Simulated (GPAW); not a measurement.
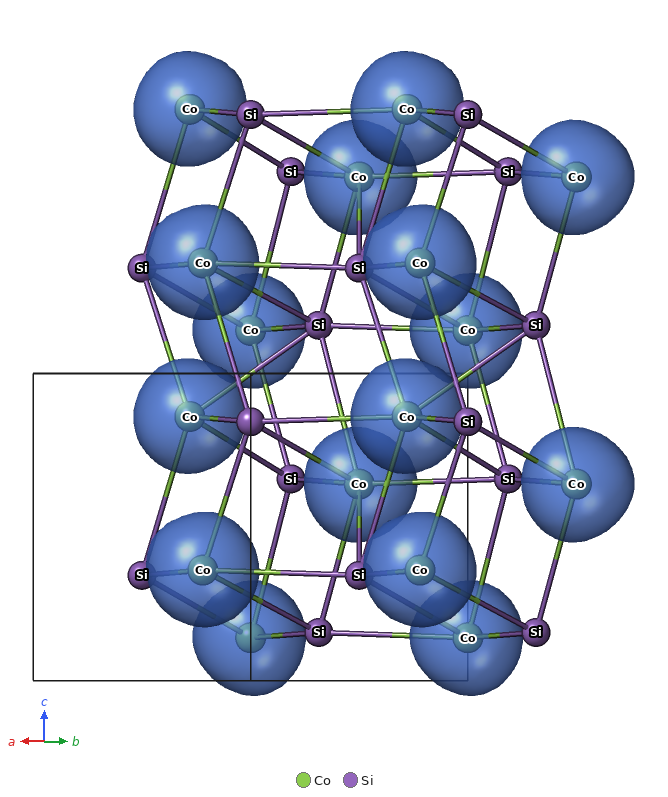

Figure 1: CoSi. Isosurface of the valence pseudo-density at 0.8 e/Å³ (blue), seen along [110]. Sticks mark near contacts.

Space group P2₁3; not relaxed (largest force 0.3 eV/Å); spin-polarised.

These are results of Kohn-Sham DFT of a periodic cell, PBE, GPAW PAW data sets (gpaw-data 1.2.1) (GPAW 26.7.0), not measurements.

The density is the valence pseudo-density of a PAW calculation; it isn't the true density close to the nuclei.

**How is the density connected at this value?**

At this value the density breaks into separate islands; it holds about 45 % of the electrons treated as valence. It bridges none of the near contacts. It is pinched off along the sampled Co–Si (2.28 Å), Co–Si (2.33 Å) and Co–Si (2.47 Å) contacts. On the grid the lowest density along these lines, outside the cores, is 0.49 e/Å³ (Co–Si, 2.28 Å), 0.47 e/Å³ (Co–Si, 2.33 Å) and 0.39 e/Å³ (Co–Si, 2.47 Å).

The GPAW run behind this (8 atoms in its input) took 6.4 min (wall time) on one thread of Arm Neoverse V1. The host was shared, so the time is rough.
